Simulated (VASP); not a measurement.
# Where the states of CaMoO₄ lie

Powellite (CaMoO₄) in the tetragonal space group I4₁/a, a = 5.230 Å and c = 11.378 Å. Calculated in VASP with the optB86b-vdW functional (8 × 8 × 8 k-points). The cell was relaxed with optB86b-vdW. Zero is the top of the valence band.

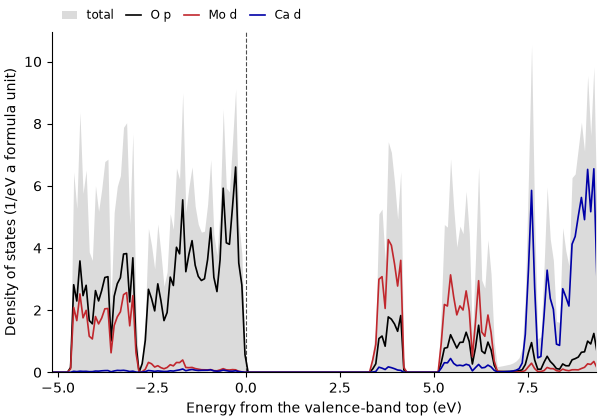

On the mesh of the run the filled and the empty states are 3.32 eV apart. The filled states reach without a break from zero down to about −4.7 eV and hold 24 electrons a formula unit; taken together they are mostly O p (about 55 %), then Mo d (15 %). The run's other 24 electrons a formula unit lie deeper. In the first eV above the gap the states are mostly Mo d (about 60 %), then O p (25 %). optB86b-vdW as a rule gives too small a gap, so the measured one is probably larger. Shares are parts of the total, and like the curves by orbital they count only what lies inside spheres round the atoms.

Cost of the run (VASP, SCF and DOS, optB86b-vdW, CaMoO4, 12 atoms, k-mesh 8×8×8, cutoff 520 eV): 6.9 min of wall time on 8 MPI ranks of AMD EPYC 7R43 (Zen 3), shared host.
